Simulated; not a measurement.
# MgO: thermopower of holes and electrons

MgO in the hexagonal space group P6₃/mmc, a = 3.494 Å and c = 4.194 Å. Bands from the unnamed code (LDA, 21 × 21 × 14 k-points) were interpolated to a fine mesh. The curves assume rigid bands and one relaxation time τ for all carriers. The cell was relaxed with PBEsol.

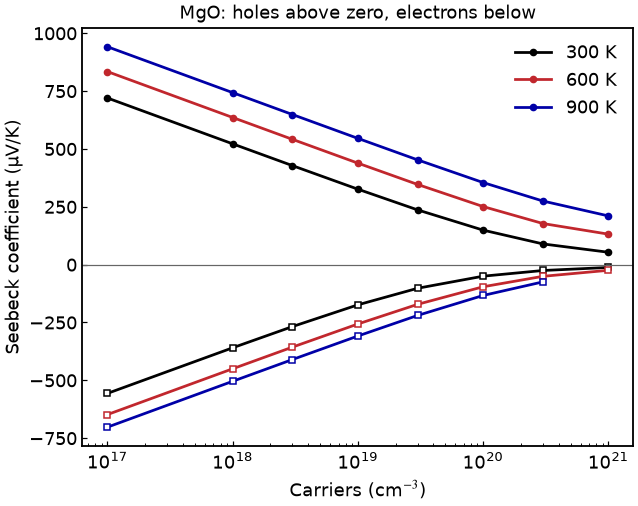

With 10²⁰ carriers per cm³ at 300 K, holes give 149 µV/K and electrons −50 µV/K. The larger value goes with the band edge that holds more states: the density-of-states masses at 300 K are 1.2 m_e for holes and 0.35 m_e for electrons, all valleys counted. From 10²⁰ to 10²¹ cm⁻³ |S| of electrons falls by only 38 µV/K; at the heavier doping the Fermi level lies 0.84 eV inside the band. At every doping shown |S| is larger at 900 K than at 300 K. Points that the mesh of k-points doesn't resolve are missing. This is not the usual form of MgO, which has the space group Fm3̄m.

Values given without a source come from calculations.

Wall times in the study that this comes from, which may hold more runs than are used here (unnamed code, LDA, MgO, 4 atoms, k-mesh 9×9×6, cutoff 420 eV), all on 2 threads of Arm Neoverse N1, shared host:

| run | dense mesh | runs | wall time |
| --- | --- | --- | --- |
| SCF | – | 2 | 2 to 2.1 s each |
| SCF, dense-mesh levels and bands, from a saved state | 21×21×14 | 1 | 14 s |
| SCF and states at listed k-points, from a saved state | – | 1 | 6.3 s |
